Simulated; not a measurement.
# CaO (Fm-3m): V_Ca, q = −1, part 2 of 2

Aim: the structure, spin and electronic states of V_Ca in CaO (Fm-3m) with charge −1. The model is a cell of 64 host atoms with 1 Ca taken out.

Plane-wave PAW DFT, r2SCAN; relaxation and single points of a defect supercell at fixed charge in a uniform background.

So far: Set-up; Geometry, r2SCAN.

### Step 2. Geometry, r2SCAN (continued)

Level of this step: plane-wave PAW DFT, r2SCAN; relaxation of all atoms of a defect supercell at fixed charge in a uniform background; PAW set soft_1.

Relaxation path:

| step | energy less that of the first step (eV) | largest force component (eV/Å) |
| --- | --- | --- |
| 1 | 0.0000 | 1.9394 |
| 2 | -1.6585 | 0.4157 |
| 3 | -1.8399 | 0.1028 |
| 4 | -1.8466 | 0.0563 |
| 5 | -1.8469 | 0.0489 |
| 6 | -1.8473 | 0.0288 |
| 7 | -1.8475 | 0.0020 |

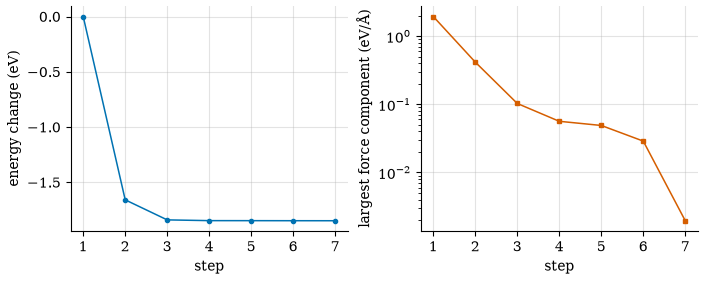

Energy and largest force along the relaxation.

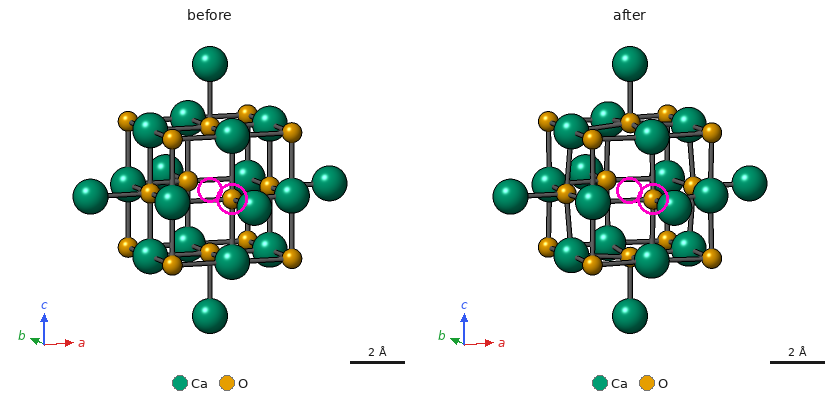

Before and after: the atoms that start within 5 Å of the centre. O46, which moves most, is ringed if it is among them. A ring with no atom in it marks the empty centre.

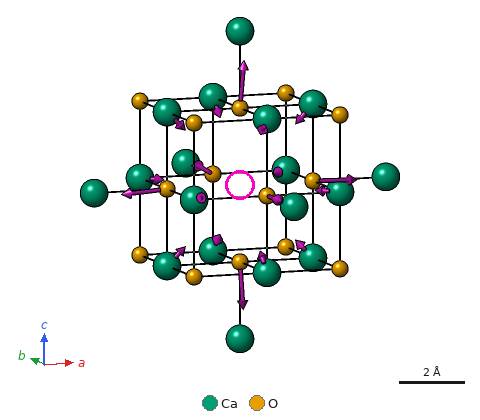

Displacements in the relaxation from the typed sites near the centre, exaggerated, the mean shift taken out; the longest in the cell stands for 0.16 Å. A ring marks the centre wherever it is empty.

The atoms that moved most (Å, from the sites as typed, ahead of the random displacement, the mean shift of all atoms taken out):

```
atom      dx      dy      dz  length
 O46  -0.011  -0.158   0.007   0.158
 O60   0.011  -0.007   0.158   0.158
 O62   0.157   0.011  -0.006   0.157
 O31  -0.156   0.005  -0.011   0.157
 O61  -0.006   0.156   0.012   0.156
 O53   0.006  -0.012  -0.156   0.156
Ca50   0.000  -0.045   0.045   0.064
Ca27   0.045   0.000  -0.044   0.063
```

The largest force component ends at 0.0020 eV/Å, within the tolerance of 0.02 eV/Å. The energy fell by 1.85 eV, counted from the randomly displaced start.

The atoms nearest to the centre after the run:

```csv
atom,distance (Å)
O61,2.548
O53,2.549
O31,2.552
O62,2.557
O60,2.560
O46,2.561
Ca50,3.320
Ca19,3.326
Ca28,3.327
Ca59,3.329
Ca51,3.330
Ca27,3.331
Ca57,3.332
Ca34,3.333
Ca44,3.334
Ca12,3.335
```

### Step 3. Levels and charges at this geometry

The relaxed structure is kept and the sampling changed to a 2×2×2 shifted mesh. This run also reports how far each state near the gap is spread, and the spin density at the nuclei.

The sampling is now a 2×2×2 shifted mesh.

File qm1_M1.point/input.yaml:

```yaml
crystal:
  checkpoint: "../qm1_M1.relax.run"
  host: checkpoint
total_charge: -1
basis:
  ecutwfc: 500
  xc_grid: 2
hamiltonian:
  xc: r2scan
  pseudopotentials: { kind: paw, paw: { folder: soft_1 } }
kpoints:
  mp_grid: { grid: [2, 2, 2], shift: [0.5, 0.5, 0.5] }
magnetization:
  spin_polarized: true
  initial_magnetization: 1
  spin_locking: { lock_magnetization: hard }
scf:
  occupations: { method: fermi_dirac, width: 0.01 }
  max_iter: 100
output:
  forces: true
  eigenvalues: true
  charged_corrections:
    epsilon: 3.85
    static_epsilon: 16.67
    defect_position: [0.5, 0.5, 0.5]
  eigenstates: { localisation: true }
  populations: true
  efg: {}
checkpoint:
  read: "../qm1_M1.relax.run"
  write: "../qm1_M1.point.run"
  compress: false
  write_wavefunctions: false
  write_every: 100000
```

The run is started by

```
$ dft run input.yaml --threads 4 --pin off --max-ram 15073MiB --backend cpu --events-out ev --progress --plain --runs-dir out
```

Numbers of over 12 decimals in the logs are rounded to 6 here.

The log of the run:

```text
[...]
crystal.checkpoint: the structure is that of <dir>, a `relax` run, at its step 7: its result, under r2scan at a charge of -1 e; 63 atoms read, 0 with a starting moment; crystal.structure_sha256 for this input is
[...]
Crystal: 63 atoms, lattice volume = 882.186 Å³
Basis set: ecut = 500 eV, 22335 PW (Γ), exchange–correlation on 144×144×144 points (8 copies of the dense FFT grid, shifted against one another)
Bands: 315, of which v1, the nominal top of the filled ones, is band 252 counted from 1 (251 counted from 0)
Symmetry: 1 space group operations
[...]
k-points: 4 of 8 (time reversal used)
[...]
Stability of the state it starts from, as read at its close in the collinear treatment: not read, because the mixer in use, unlike msr1, does not test its closes by its own steps (another_mixer); its run was given moments
Starting moments: Σ|m| = 1 μB on 63 of 63 sites; this step starts from the density that it was given
[...]
SCF iter   1: F=—  HF=-74773.049368 eV  |F-HF|=—  |Δ(HF+E_count)|=         —  Δρ=7.79e-4 (↑5.69e-5 ↓7.79e-4)  dr2=1.76e-3  dr2_τ=2.79e-5  dr2_m=1.26e-3  M=1.000 μB ∫|m|=1.191 μB  β_m=1.20  ethr=3.87e-7  ⟨swp⟩=18.8  Hψ=29399  notcnv=0  defer=140
[...]
spin=Collinear: Kerker preconditioning applied to the charge; magnetization (m = ρ↑ − ρ↓) channel mixes plain (no charge-response kernel on spin).
SCF iter   2: F=—  HF=-74773.050690 eV  |F-HF|=—  |Δ(HF+E_count)|=   1.32e-3  Δρ=4.33e-4 (↑2.79e-4 ↓4.33e-4)  dr2=1.57e-3  dr2_τ=1.00e-5  dr2_m=5.63e-5  M=1.000 μB ∫|m|=1.189 μB  β_m=1.20  ethr=3.51e-7  ⟨swp⟩=2.5  Hψ=4706  notcnv=0  defer=156  κ⁻¹=1.0e0(r=1)
[...]
SCF iter  19: F=-74773.052706 eV  HF=-74773.052706 eV  |F-HF|=4.95e-10  |Δ(HF+E_count)|=   1.31e-9  Δρ=3.67e-7 (↑3.20e-7 ↓3.67e-7)  dr2=3.69e-9  dr2_τ=4.68e-11  dr2_m=5.35e-11  M=1.000 μB ∫|m|=1.189 μB  ethr=7.14e-12  ⟨swp⟩=2.4  Hψ=4267  notcnv=0
SCF 1 converged in 19 iterations: F = -74773.052706 eV  dr2 = 3.69e-9
[...]
this state was not tested for a lower state beside it, because the mixer in use, unlike msr1, does not test its closes by its own steps (another_mixer; see scf.mixing.algorithm and scf.lower_state_search)
SCF converged after 19 iterations
Magnetization: 1.0000 μB (252.0000 up, 251.0000 down)
Absolute magnetization: 1.1923 μB (∫|ρ↑−ρ↓|, with the PAW one-centre terms)
[...]
Per-site moments (μB) at R_I (Å): [(-1.2459934024549961e-5, 0.986854), (-0.000169246, 0.984909), (-0.000170029, 0.984903), [... 60 left out ...]
Free energy (F): -74773.052706 eV
[...]
Internal energy: -74773.039128 eV  (E = F + TS)
E sigma→0 (E₀):  -74773.045917 eV
Entropy (-TS):   -0.013578 eV (-0.216 meV/atom)
Fermi energy:    7.216589 (↑ 9.382620, ↓ 7.216589) eV
[...]
--- Forces (eV/Å), atoms counted from 1 ---
  atom   1  Ca    -0.00094376     0.00204873    -0.00176979
  atom   2  Ca    -0.00283815     0.00218548    -0.00076382
  [... 16 atoms left out ...]
  atom  19  Ca     0.00439644     0.00487960    -0.00930211
  [... 8 atoms left out ...]
  atom  28  Ca    -0.00501112     0.00848534    -0.00266674
  [... 2 atoms left out ...]
  atom  31  O     -0.00397311    -0.02799344     0.05530584
  [... 14 atoms left out ...]
  atom  46  O      0.05690073     0.00149772    -0.03106994
  [... 3 atoms left out ...]
  atom  50  Ca    -0.00120744    -0.00788246     0.00974441
  [... 2 atoms left out ...]
  atom  53  O     -0.03151395     0.06009557    -0.00434862
  [... 5 atoms left out ...]
  atom  59  Ca    -0.00701377     0.01026437    -0.00351807
  atom  60  O     -0.05796181     0.03162055     0.00072728
  atom  61  O      0.02881718     0.00297506    -0.05981090
  atom  62  O      0.00239695    -0.05567063     0.02911788
  [... 1 atom left out ...]
  max |Σ_I F_I| component: 1.21e-1 eV/Å
--- PAW observables at the nuclei: V_zz in 10²¹ V/m², potentials from the cell's mean, atoms counted from 1 ---
  [... 36 lines on atoms farther from the defect left out ...]
  atom  19  Ca V_zz =    -0.709958   η = 0.6993   by run symmetry: allowed
            electrostatic potential = -2216.324543 V   contact ρ = 41613.994698 e/Å³   contact ρ_s (e/Å³): all electrons -0.039565, valence -0.041301
  [... 16 lines on atoms farther from the defect left out ...]
  atom  28  Ca V_zz =    -0.719999   η = 0.5798   by run symmetry: allowed
[...]
atom  31  O  V_zz =    +2.794308   η = 0.0037   by run symmetry: allowed
[...]
atom  46  O  V_zz =    +2.844362   η = 0.0025   by run symmetry: allowed
[...]
atom  50  Ca V_zz =    +0.636373   η = 0.9700   by run symmetry: allowed
[...]
atom  53  O  V_zz =    +2.809096   η = 0.0028   by run symmetry: allowed
[...]
atom  59  Ca V_zz =    -0.710267   η = 0.7092   by run symmetry: allowed
[...]
atom  60  O  V_zz =    +2.802327   η = 0.0037   by run symmetry: allowed
[...]
atom  61  O  V_zz =    +2.851723   η = 0.0037   by run symmetry: allowed
[...]
atom  62  O  V_zz =    +2.791152   η = 0.0022   by run symmetry: allowed
[...]
--- Charged-cell corrections in eV (Makov–Payne, q = -1.000 e, ε = 3.850 of the electrons, 16.670 with the ions) ---
[...]
E_corr1          = +0.553239  (monopole, q²α_M/2εL)
  F Makov-Payne    = n/a  (the rows are of the electrons' constant alone; dft place-levels tells what screens the charge)
[...]
--- Band table (eV; the first three rows and the last of 8) ---
[...]
[... further k-points left out ...]
--- Löwdin populations: 63 sites ---
  site symbol       q [e]    m [muB]
     0     Ca      8.3385    -0.0000
     1     Ca      8.3383    -0.0002
  [... 16 atoms left out ...]
    18     Ca      8.3310    -0.0020
  [... 8 atoms left out ...]
    27     Ca      8.3309    -0.0020
  [... 2 atoms left out ...]
    30      O      7.2942     0.1580
  [... 14 atoms left out ...]
    45      O      7.2931     0.1600
  [... 3 atoms left out ...]
    49     Ca      8.3313    -0.0020
  [... 2 atoms left out ...]
    52      O      7.2939     0.1585
  [... 5 atoms left out ...]
    58     Ca      8.3310    -0.0020
    59      O      7.2939     0.1584
    60      O      7.2930     0.1601
    61      O      7.2942     0.1579
  [... 1 atom left out ...]
  spilling = 0.018404 (of n_electrons = 503.000000)
```

The job ended after 8.1 min (4 threads of Arm Neoverse V2, shared host; peak memory 6.9 GiB; 32 min of CPU time).

Under r2SCAN at a 2×2×2 shifted mesh the largest force component on this structure is 0.06 eV/Å.

From eigenstates.tsv, first k-point; energies on the run's zero. The participation number counts the atoms that a state is spread over, of 63; bands count from 0.

```csv
spin,band,energy (eV),occupation,participation,largest share on,share
down,246,6.761,1.00,24.1,O37,0.05
down,247,6.797,1.00,11.6,O31,0.12
down,248,6.846,1.00,35.0,O5,0.04
down,249,6.846,1.00,35.0,O39,0.04
down,250,7.211,0.63,9.2,O31,0.14
down,251,7.223,0.34,9.1,O46,0.14
down,252,11.891,0.00,52.0,Ca1,0.03
down,253,11.891,0.00,52.2,Ca1,0.03
down,254,11.896,0.00,52.0,Ca1,0.03
down,255,12.413,0.00,50.4,Ca12,0.03
down,256,12.445,0.00,50.6,Ca50,0.03
up,246,6.676,1.00,28.4,O38,0.06
up,247,6.723,1.00,26.0,O61,0.09
up,248,6.726,1.00,25.4,O62,0.08
up,249,6.726,1.00,24.5,O55,0.06
up,250,6.877,1.00,32.1,O46,0.05
up,251,6.878,1.00,32.1,O62,0.05
up,252,11.889,0.00,52.4,Ca1,0.03
up,253,11.890,0.00,52.1,Ca1,0.03
up,254,11.895,0.00,52.0,Ca1,0.03
up,255,12.410,0.00,50.5,Ca2,0.03
up,256,12.444,0.00,50.6,Ca50,0.03
```

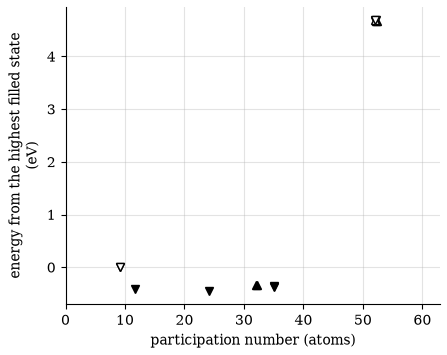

States next to the filling edge at the first k-point: energy against spread. Filled marks are occupied, open marks empty; triangles up and down are the spins.

Löwdin populations of the atoms near the centre, and their excess over far atoms of the same element, which can also hold differences between inequivalent host sites (the log counts sites from 0):

```csv
atom,distance from the centre (Å),electrons,excess
O61,2.55,7.293,-0.074
O53,2.55,7.294,-0.073
O31,2.55,7.294,-0.073
O62,2.56,7.294,-0.073
O60,2.56,7.294,-0.073
O46,2.56,7.293,-0.074
Ca50,3.32,8.331,-0.007
Ca19,3.33,8.331,-0.007
```

The largest moments in the atoms' spheres: O61 0.14, O46 0.14, O53 0.14, O60 0.14, O31 0.14, O62 0.14 μB.

Isotropic hyperfine couplings from the contact spin densities (Fermi contact term with core polarisation, no dipolar part), the largest:

```
atom  isotope  distance from the centre (Å)  contact spin density (e/Å³)  A (MHz)
 O61      17O                          2.55                        0.137    -12.3
 O46      17O                          2.56                        0.136    -12.2
 O53      17O                          2.55                        0.135    -12.2
 O60      17O                          2.56                        0.135    -12.1
 O31      17O                          2.55                        0.135    -12.1
 O62      17O                          2.56                        0.134    -12.1
Ca41     43Ca                          4.79                      -0.0409      1.8
Ca28     43Ca                          3.33                      -0.0408      1.8
Ca42     43Ca                          3.34                      -0.0408      1.8
Ca25     43Ca                          4.79                      -0.0407      1.8
```

From the caveats of place-levels on the r2SCAN run of this state at a 2×2×2 shifted mesh, each cut to its opening words:

- charge −1 (1 μB): it parts from the run at its places by a charge that spreads by about 1.8 Å along one vector (1.7 Å or more is wide), by the spins about the atoms, where the [...]
- charge −1 (1 μB): flagged: stability check not made

### Step 4. Results

* charge: −1
* total moment: 1.00 μB, locked in the input
* energy gained in the first finished relaxation of this state as set up: 1.85 eV, from the randomly displaced start
* largest displacement from the ideal sites: 0.16 Å
* atoms nearest to the centre: O 2.55, O 2.55, O 2.55, O 2.56, O 2.56, O 2.56 Å
* correction by place-levels, image charge and alignment (r2SCAN): 0.43 eV
* states at the filling edge: filled in part
* largest moment in an atom's sphere: 0.14 μB on O61; 5 others come within a tenth of that

**Reading.** At charge −1 the cell relaxes by 1.85 eV from its start (a figure that depends in part on that start) in its first finished relaxation; after the last one (r2SCAN) atoms stand up to 0.16 Å from the ideal sites. place-levels (r2SCAN) holds charge −1 at 1 μB, and puts (0/−1) at 0.16 eV and (−1/−2) at 0.50 eV above the valence top, with a gap of 4.20 eV. The energy fell by 1.848 eV from the randomly displaced start; against the sites as typed, O46 ends farthest off, by 0.16 Å, once the mean shift is taken out. Against a neutral run at the same places, place-levels reads the difference in charge as wide (1.82 Å where it is widest against the cell, wide from 1.66 Å); the carrier so read can be that of either run. Under r2SCAN at a 2×2×2 shifted mesh, some levels at the filling edge are filled in part, under a smearing of 0.01 eV. Limits: r2SCAN makes the gap too small and tends to spread out bound carriers.

[Logs are printed without paths, hosts, clocks, repeated set-up lines and the standing remarks that a program may print on its own settings, such as how far it seeks lower states.]

[Hosts, paths, dates, database ids (printed as entryN), source tags and the programs' standing remarks are cut or masked in the printed files.]

[A defect's name tells the site on which it was built; relaxed atoms can leave that site.]

[For some hosts the program warned that the k-mesh of the response run may be too coarse for force constants and the static dielectric constant; such warnings are not shown here.]
